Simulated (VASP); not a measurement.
# Band structures of CdSe and CdTe

CdSe and CdTe in one structure type (F4̄3m), both calculated in VASP with the TB-mBJ functional. They differ in one element alone, Se and Te, which stand in one column of the periodic table. Each panel has its zero at its own valence-band top.

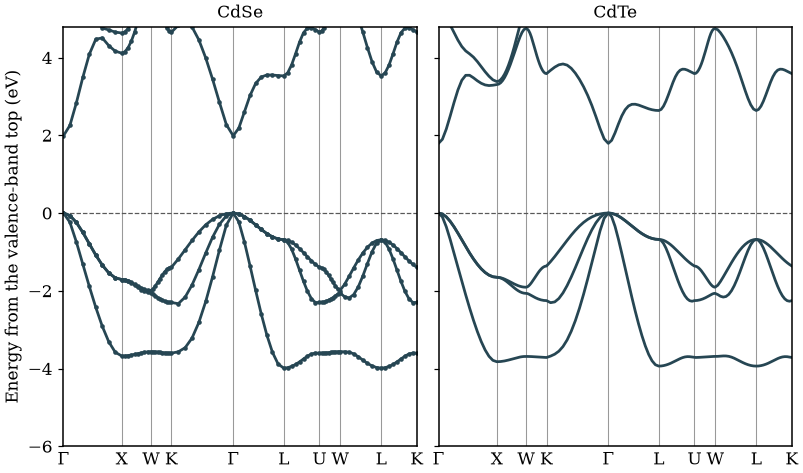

```
compound  a (Å)  gap on the path (eV)    kind  valence top  conduction bottom
    CdSe   6.05                  1.99  direct            Γ                  Γ
    CdTe   6.51                  1.79  direct            Γ                  Γ
```

From CdSe to CdTe the gap falls, from 1.99 to 1.79 eV. Both gaps are direct on this path. Spin–orbit coupling is left out, which matters most for the heaviest of them.

Run times and hardware (VASP, SCF and bands, TB-mBJ, 2 atoms), on shared hosts:

| formula | k-mesh | cutoff | hardware | wall time |
| --- | --- | --- | --- | --- |
| CdSe | 6×6×6 | 350 eV | 4 MPI ranks of Intel Xeon Platinum 8259CL at 2.50GHz (Skylake/Cascade Lake) | 30 s |
| CdTe | 5×5×5 | 400 eV | 2 MPI ranks of AMD EPYC 9R14 (Zen 4) | 84 s |
